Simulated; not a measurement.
# V_Mg-Te_S (0) in a 56-atom cell of MgSc2S4 (Fd-3m), part 2 of 2

One charge state (0) of a complex in MgSc2S4 (Fd-3m), run in a cell of 56 host atoms with 1 site emptied and Te put on another atom's site.

Plane-wave PAW DFT, PBEsol; relaxation and single points of a defect supercell.

So far: Starting point; Relaxing the atoms, PBEsol.

## 2. Relaxing the atoms, PBEsol (continued)

Level of this step: plane-wave PAW DFT, PBEsol; relaxation of all atoms of a defect supercell.

The steps of the relaxation:

```csv
step,energy less that of the first step (eV),largest force component (eV/Å)
1,0.0000,2.5055
2,-1.1316,0.9671
3,-1.6259,0.3549
4,-1.6337,0.2543
5,-1.7173,0.0740
6,-1.7231,0.0444
7,-1.7251,0.0180
8,-1.7256,0.0070
```

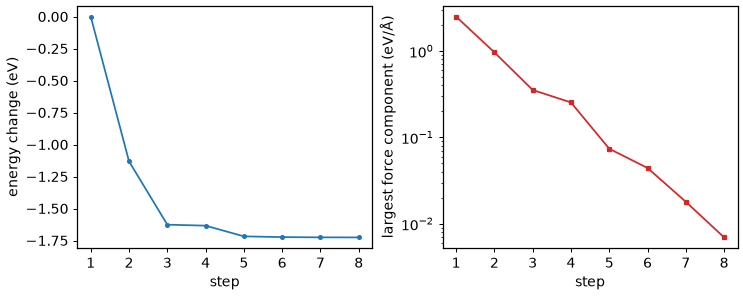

Energy and largest force along the relaxation.

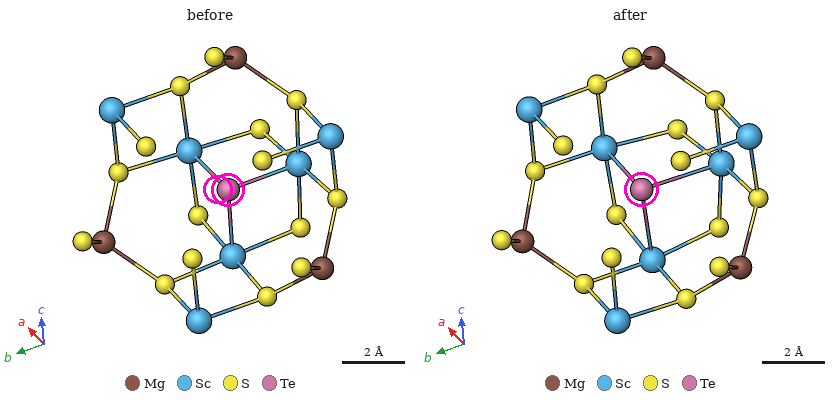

Before and after: the atoms that start within 5 Å of the centre. Te25, which moves most, is ringed if it is among them. A ring with no atom in it marks the empty centre.

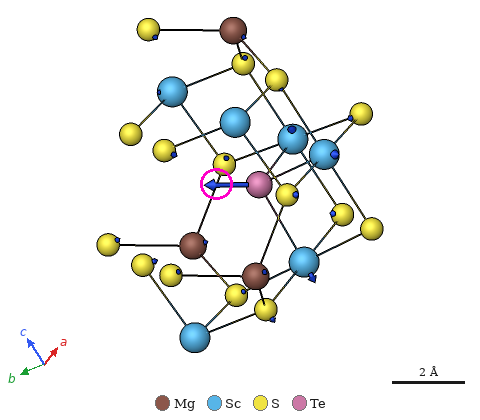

Displacements in the relaxation from the typed sites near the centre, exaggerated, the mean shift taken out; the longest in the cell stands for 0.59 Å. A ring marks the centre wherever it is empty.

The atoms that moved most (Å, from the sites as typed, ahead of the random displacement, the mean shift of all atoms taken out):

```
atom      dx      dy      dz  length
Te25  -0.359   0.336   0.335   0.595
Sc17  -0.053  -0.023  -0.138   0.150
Sc12  -0.053  -0.137  -0.023   0.149
Sc11   0.112   0.042   0.042   0.126
 Sc8   0.004  -0.109   0.014   0.110
 Sc9   0.003   0.013  -0.108   0.109
 S53   0.044  -0.070  -0.020   0.085
 S44  -0.020  -0.081  -0.018   0.085
```

The largest force component ends at 0.0070 eV/Å, within the tolerance of 0.02 eV/Å. The energy fell by 1.73 eV, counted from the randomly displaced start.

Neighbours of the ideal centre at the end:

```
atom  distance (Å)
Te25         0.623
 S53         2.993
 S37         3.000
 S41         3.091
Sc11         3.472
Sc17         3.503
Sc12         3.507
 S29         3.877
 S28         3.885
```

## 3. Single point

Defect states can disperse in a cell of this size, so the energy is taken again at a 2×2×2 shifted mesh, on the relaxed structure. This run also reports how far each state near the gap is spread, and the spin density at the nuclei.

The sampling is now a 2×2×2 shifted mesh.

The input, q0_M2.point/input.yaml:

```yaml
crystal:
  checkpoint: "../q0_M2.relax.run"
  host: checkpoint
basis:
  ecutwfc: 420
  xc_grid: 2
hamiltonian:
  xc: pbesol
kpoints:
  mp_grid: { grid: [2, 2, 2], shift: [0.5, 0.5, 0.5] }
magnetization:
  spin_polarized: true
  initial_magnetization: 2
  spin_locking: { lock_magnetization: hard }
scf:
  occupations: { method: fermi_dirac, width: 0.01 }
  max_iter: 80
output:
  forces: true
  eigenvalues: true
  charged_corrections:
    epsilon: 6.61
    static_epsilon: 15.67
    defect_position: [0.316541, 0.683459, 0.683459]
  eigenstates: { localisation: true }
  populations: true
  efg: {}
  band_densities: [{ bands: [v1, v1] }, { bands: [c1, c1] }]
  write_density: true
  write_potential: true
  volumetric_format: npy
checkpoint:
  read: "../q0_M2.relax.run"
  write: "../q0_M2.point.run"
  compress: false
  write_wavefunctions: false
  write_every: 100000
```

The run is started by

```sh
$ dft run input.yaml --threads 4 --pin off --max-ram 14131MiB --backend cpu --events-out ev --progress --plain --runs-dir out
```

Numbers of over 12 decimals in the logs are rounded to 6 here.

The log of the run:

```text
[...]
crystal.checkpoint: the structure is that of <dir>, a `relax` run, at its step 8: its result, under pbesol at a charge of 0 e; 55 atoms read, 0 with a starting moment; crystal.structure_sha256 for this input is
Te: output.efg is read without spin–orbit coupling, which moves field gradients at and beside such atoms by some per cent and up to a factor of two; PAW files take it under magnetization.noncollinear and magnetization.spin_orbit
[...]
Crystal: 55 atoms, lattice volume = 1184.527 Å³
Basis set: ecut = 420 eV, 23031 PW (Γ), exchange–correlation on 144×144×144 points (8 copies of the dense FFT grid, shifted against one another)
Bands: 280, of which v1, the nominal top of the filled ones, is band 224 counted from 1 (223 counted from 0)
Symmetry: 1 space group operations
[...]
k-points: 4 of 8 (time reversal used)
[...]
Stability of the state it starts from, as read at its close in the collinear treatment: not read negative (Ritz values of 1 − χ₀K, real part plus size of imaginary part, from 1.1 to 1.2, by its mixing steps under no symmetry); [...]
Starting moments: Σ|m| = 2 μB on 55 of 55 sites; this step starts from the density that it was given
[...]
iter 1 solved again at ethr=1.32e-5 eV; its pass at ethr=3.10e-3 eV (dr2=5.91e-2 eV) is discarded
[...]
SCF iter   8: F=-81595.903342 eV  HF=-81595.903342 eV  |F-HF|=1.94e-8  |Δ(HF+E_count)|=   7.42e-8  Δρ=6.79e-7 (↑5.67e-7 ↓6.79e-7)  dr2=3.67e-8  dr2_m=4.12e-10  M=2.000 μB ∫|m|=2.051 μB  ethr=2.23e-11  ⟨swp⟩=12.9  Hψ=14497  notcnv=0
SCF 1 converged in 8 iterations: F = -81595.903342 eV  dr2 = 3.67e-8
[...]
SCF converged after 8 iterations
[...]
Magnetization: 2.0000 μB (225.0000 up, 223.0000 down)
Absolute magnetization: 2.0591 μB (∫|ρ↑−ρ↓|, with the PAW one-centre terms)
[...]
Per-site moments (μB) at R_I (Å): [(0.000980095, 1.002156), (0.00047954, 1.003255), (0.000506264, 1.003285), [... 52 left out ...]
Free energy (F): -81595.903342 eV
[...]
Internal energy: -81595.903272 eV  (E = F + TS)
E sigma→0 (E₀):  -81595.903307 eV
Entropy (-TS):   -0.000070 eV (-0.001 meV/atom)
Fermi energy:    6.110950 (↑ 6.924449, ↓ 6.109326) eV
[...]
--- Forces (eV/Å), atoms counted from 1 ---
  atom   1  Mg    -0.00062504     0.00726405     0.00696300
  atom   2  Mg    -0.02228920    -0.00946353    -0.01136643
  [... 8 atoms left out ...]
  atom  11  Sc    -0.00772349    -0.10728778    -0.10851977
  atom  12  Sc     0.11347071     0.02966358     0.08297872
  [... 4 atoms left out ...]
  atom  17  Sc     0.11228279     0.08466775     0.03189034
  [... 7 atoms left out ...]
  atom  25  Te    -0.02919047     0.01150829     0.01249113
  [... 2 atoms left out ...]
  atom  28  S     -0.00470797    -0.07702283     0.00282285
  atom  29  S     -0.00461672     0.00267985    -0.07932574
  [... 7 atoms left out ...]
  atom  37  S     -0.09250544    -0.01997018     0.08791349
  [... 3 atoms left out ...]
  atom  41  S      0.00241922    -0.10213303    -0.10457134
  [... 5 atoms left out ...]
  atom  47  S     -0.06867914    -0.00767165     0.01745089
  [... 5 atoms left out ...]
  atom  53  S     -0.09398773     0.08884120    -0.02033530
  [... 2 atoms left out ...]
  max |Σ_I F_I| component: 5.43e-5 eV/Å
--- PAW observables at the nuclei: V_zz in 10²¹ V/m², potentials from the cell's mean, atoms counted from 1 ---
  [... 20 lines on atoms farther from the defect left out ...]
  atom  11  Sc V_zz =    +2.183334   η = 0.0501   by run symmetry: allowed
            electrostatic potential = -2365.764865 V   contact ρ = 48427.361025 e/Å³   contact ρ_s (e/Å³): all electrons -0.018272, valence -0.011274
  atom  12  Sc V_zz =    +2.081417   η = 0.1230   by run symmetry: allowed
[...]
atom  17  Sc V_zz =    +2.078470   η = 0.1238   by run symmetry: allowed
[...]
atom  25  Te V_zz =   -15.222930   η = 0.3955   by run symmetry: allowed
[...]
atom  28  S  V_zz =    -1.964160   η = 0.6654   by run symmetry: allowed
[...]
atom  29  S  V_zz =    -1.974638   η = 0.6688   by run symmetry: allowed
[...]
atom  37  S  V_zz =    +3.461777   η = 0.3062   by run symmetry: allowed
[...]
atom  41  S  V_zz =    +1.846172   η = 0.4160   by run symmetry: allowed
[...]
atom  47  S  V_zz =    -1.470510   η = 0.9542   by run symmetry: allowed
[...]
atom  53  S  V_zz =    +3.476643   η = 0.3036   by run symmetry: allowed
[...]
--- Band table (eV; the first three rows and the last of 8) ---
[...]
[... further k-points left out ...]
--- Löwdin populations: 55 sites ---
  site symbol       q [e]    m [muB]
     0     Mg      8.5556    -0.0002
     1     Mg      8.5573    -0.0006
  [... 8 atoms left out ...]
    10     Sc     10.2275     0.0120
    11     Sc     10.2305     0.0091
  [... 4 atoms left out ...]
    16     Sc     10.2307     0.0091
  [... 7 atoms left out ...]
    24     Te     16.0482     0.8490
  [... 2 atoms left out ...]
    27      S      6.6922     0.0642
    28      S      6.6922     0.0644
  [... 7 atoms left out ...]
    36      S      6.4625     0.1138
  [... 3 atoms left out ...]
    40      S      6.4488     0.0777
  [... 5 atoms left out ...]
    46      S      6.6868     0.0482
  [... 5 atoms left out ...]
    52      S      6.4626     0.1141
  [... 2 atoms left out ...]
  spilling = 0.004863 (of n_electrons = 448.000000)
--- Band densities, each state counted as filled ---
  window                                       electrons  max residual (eV)  cut levels
  bands: [v1, v1]                    1.000000 + 1.000000             3.3e-4           0
  bands: [c1, c1]                    1.000000 + 1.000000             3.0e-4           0
```

Wall time 8.5 min (4 threads of AMD EPYC 7571, shared host); peak memory 6.4 GiB; 32 min of CPU time.

In the SCF lines HF is the Harris–Foulkes energy and dr2 the Hartree energy of the density residual, in eV; the loop may stop once dr2 is under the threshold and the program's other checks hold. Hψ counts applications of the Hamiltonian.

Under PBEsol at a 2×2×2 shifted mesh the largest force component on this structure is 0.14 eV/Å, so it isn't at rest in these settings.

States next to the filling edge at the first k-point, on the run's own zero (eigenstates.tsv). The participation number counts the atoms that a state is spread over, of 55; bands count from 0.

```
spin  band  energy (eV)  occupation  participation  largest share on  share
down   217        5.375        1.00           36.0               S39   0.05
down   218        5.419        1.00           28.6               S30   0.08
down   219        5.532        1.00           27.2               S29   0.07
down   220        5.685        1.00           25.4              Te25   0.08
down   221        5.688        1.00           24.7               S41   0.10
down   222        5.927        1.00            4.7              Te25   0.44
down   223        6.232        0.00            7.9              Te25   0.32
down   224        6.306        0.00            6.4              Te25   0.37
down   225        7.835        0.00           33.4              Sc10   0.07
down   226        7.903        0.00           27.5              Sc22   0.08
down   227        7.917        0.00           28.6              Sc22   0.06
  up   219        5.491        1.00           28.8               S29   0.07
  up   220        5.595        1.00           23.7              Te25   0.11
  up   221        5.621        1.00           21.8              Te25   0.12
  up   222        5.669        1.00            9.5              Te25   0.29
  up   223        6.001        1.00           13.8              Te25   0.22
  up   224        6.030        1.00           13.3              Te25   0.23
  up   225        7.824        0.00           33.9              Sc10   0.07
  up   226        7.893        0.00           27.8              Sc22   0.08
  up   227        7.906        0.00           28.8              Sc22   0.06
  up   228        8.066        0.00           29.0              Sc12   0.06
  up   229        8.110        0.00           30.8              Sc23   0.06
```

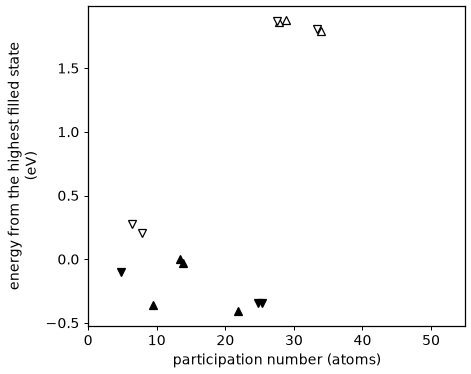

States next to the filling edge at the first k-point: energy against spread. Filled marks are occupied, open marks empty; triangles up and down are the spins.

Under PBEsol at the first k-point of a 2×2×2 shifted mesh, the highest filled state is spin up, spread over 13 of 55 atoms, and the lowest empty one, 0.20 eV above it, is spin down, spread over 8 of 55 atoms.

Valence electrons by atom (Löwdin), nearest atoms first, with the excess over far atoms of the same element, which can also hold differences between inequivalent host sites (the log counts sites from 0):

```
atom  distance from the centre (Å)  electrons  excess
Te25                          0.62     16.048       -
 S53                          2.99      6.463  -0.236
 S37                          3.00      6.462  -0.236
 S41                          3.09      6.449  -0.250
Sc11                          3.47     10.228   0.045
Sc17                          3.50     10.231   0.048
Sc12                          3.51     10.231   0.048
 S29                          3.88      6.692  -0.007
```

The largest moments in the atoms' spheres: Te25 0.54, S53 0.08, S37 0.08, S41 0.06, S29 0.05, S28 0.05 μB.

Isotropic hyperfine couplings from the contact spin densities (Fermi contact term with core polarisation, no dipolar part), the largest:

```csv
atom,isotope,distance from the centre (Å),contact spin density (e/Å³),A (MHz)
Te25,125Te,0.62,1.58,-166.9
S53,33S,2.99,0.362,9.2
S37,33S,3.00,0.360,9.2
S41,33S,3.09,0.151,3.8
Sc17,45Sc,3.50,-0.0255,-2.1
Sc12,45Sc,3.51,-0.0253,-2.0
S29,33S,3.88,0.0674,1.7
S28,33S,3.89,0.0671,1.7
Sc11,45Sc,3.47,-0.0183,-1.5
Sc21,45Sc,4.33,-0.0158,-1.3
```

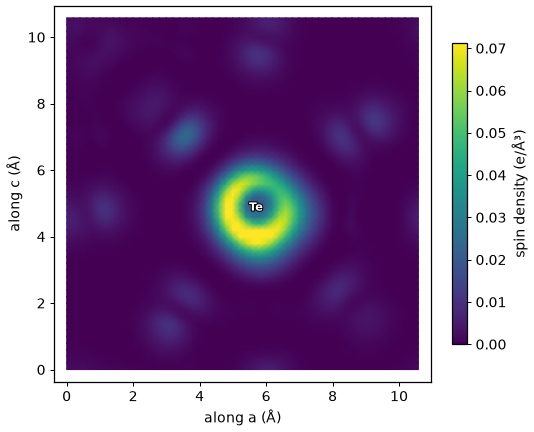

Spin density in the ac plane at fractional y = 0.683, through the centre, with atoms of Te within 0.45 Å of it.

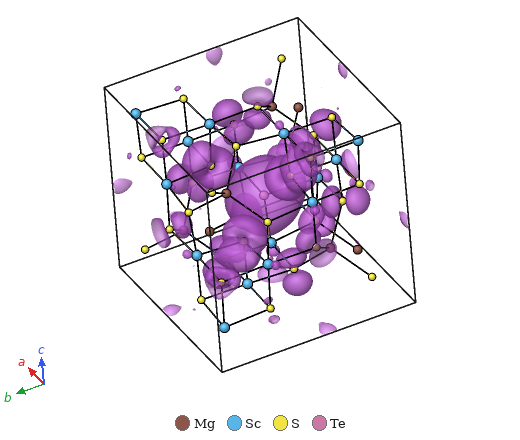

Surface of spin density = 0.0048 e/Å³, which holds about 70 % of the integral of its size.

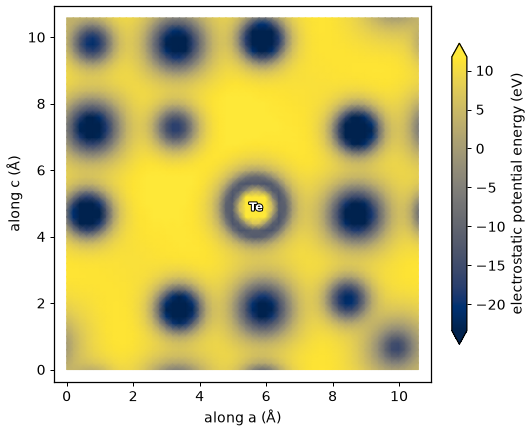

Electrostatic potential energy in the ac plane at fractional y = 0.683, through the centre, with atoms of Te within 0.45 Å of it. With pseudopotentials it is smooth inside the atoms' cores, unlike the true potential.

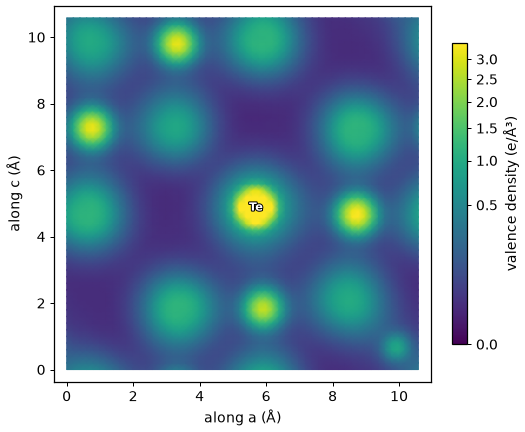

Valence density in the ac plane at fractional y = 0.683, through the centre, with atoms of Te within 0.45 Å of it. It is the smooth field of the valence electrons, not physical close to the nuclei. The colour scale is stretched toward low values.

From the caveats of place-levels on the PBEsol run of this state at a 2×2×2 shifted mesh, each cut to its opening words:

- charge 0 (2 μB): its alignment with the host at atomic sites is doubtful: the mean over the far sites moves by +0.0752 eV from their farther parts to their nearer, more than [...]
- charge 0 (2 μB): its displacements don't fall off away from the defect: farther atoms stand 0.017 Å off the host's places

## 4. Outcome

```
charge                                                                 : 0
total moment                                                           : 2.00 μB, locked in the input
energy gained in the first finished relaxation of this state as set up : 1.73 eV, from the randomly displaced start
largest displacement from the ideal sites                              : 0.59 Å
atoms nearest to the centre                                            : Te 0.62, S 2.99, S 3.00, S 3.09, Sc 3.47, Sc 3.50, Sc 3.51 Å
highest filled state at the first k-point                              : spin up, spread over 13 of 55 atoms
lowest empty state at the first k-point                                : 0.20 eV above it, spin down, spread over 8 of 55 atoms
largest moment in an atom's sphere                                     : 0.54 μB on Te25
largest contact hyperfine coupling                                     : -167 MHz (125Te, Te25)
```

**Reading.** At charge 0 the cell relaxes by 1.73 eV from its start (a figure that depends in part on that start) in its first finished relaxation; after the last one (PBEsol) atoms stand up to 0.59 Å from the ideal sites; at the first k-point the highest filled state is spread over 13 of 55 atoms and the lowest empty one lies 0.20 eV above it. place-levels (PBEsol) holds charge 0 at 2 μB (lowest) and 0 μB (0.07 eV over the lowest), and puts (+1/0) at 0.56 eV (no change of the lowest state) and (0/−1) at 0.39 eV (no change of the lowest state) above the valence top, with a gap of 1.46 eV. The energy fell by 1.726 eV from the randomly displaced start; against the sites as typed, Te25 ends farthest off, by 0.59 Å, once the mean shift is taken out. What this leaves open: PBEsol makes the gap too small and tends to spread out bound carriers; spin–orbit coupling, which can matter with heavy atoms, is left out; force components of up to 0.14 eV/Å remain in a run at the final settings.

[Logs are printed without paths, hosts, clocks, repeated set-up lines and the standing remarks that a program may print on its own settings, such as how far it seeks lower states.]

[Hosts, paths, dates, database ids (printed as entryN), source tags and the programs' standing remarks are cut or masked in the printed files.]

[A defect's name tells the site on which it was built; relaxed atoms can leave that site.]

[For some hosts the program warned that the k-mesh of the response run may be too coarse for force constants and the static dielectric constant; such warnings are not shown here.]
